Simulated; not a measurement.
# Energy cuts through the bands of monolayer BiBr₃

A single sheet of BiBr₃, cut from the crystal (space group C2/m), with relaxed atoms (a = 7.237 Å in the plane). On the left, the states along lines of the zone; on the right, cuts at fixed wave vector, each scaled to its own maximum. Computed with r²SCAN (a plane-wave cutoff of 500 eV and 4 × 4 × 1 k-points). Zero is the highest filled state on the path.

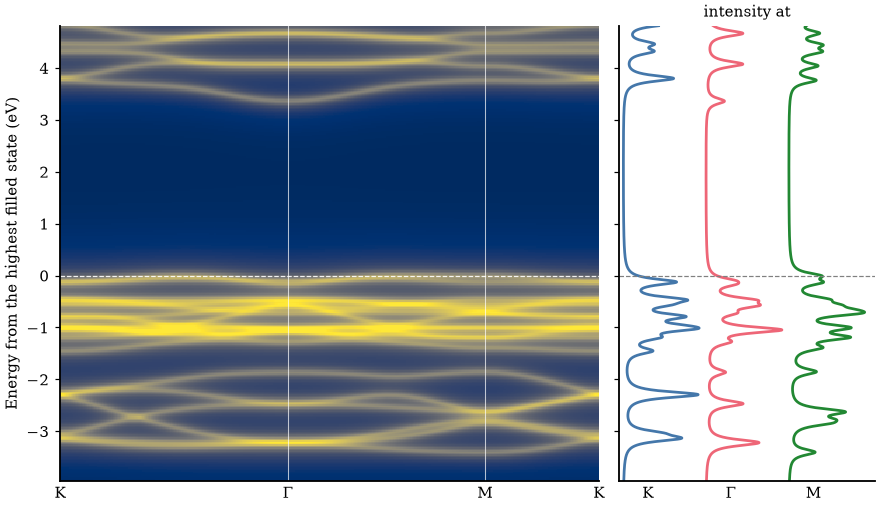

The highest filled state on the path lies at M, the lowest empty one at Γ: an indirect gap of 3.36 eV, with 3.46 eV for the smallest vertical step, at Γ. The two differ so little that spin–orbit coupling, another lattice constant or another functional could make the gap direct. Read downwards, the filled peaks at M begin at −0.02, −0.12, −0.71 and −1.00 eV.

For this picture levels are drawn 140 meV wide (full width at half height), and joined by number between the computed points, so a crossing can look like a narrow gap; bright means much weight. Kohn–Sham levels stand in for the energies that photoemission would measure, and matrix elements, which fade or hide some bands in a real spectrum, are left out. Photoemission itself sees only the part below zero. Whether BiBr₃ takes this crystal structure at room conditions isn't tested here. Gaps from this functional are too small as a rule. Spin–orbit coupling is left out. It splits the 6p states of Bi by over 1 eV, so the real states there look different.

The run (SCF, states at listed k-points, fields at the nuclei and DOS, r2SCAN, BiBr3, 8 atoms, k-mesh 4×4×1, cutoff 500 eV) took 51 s on 4 threads of Intel Xeon at 2.60GHz (Ice Lake), shared host.
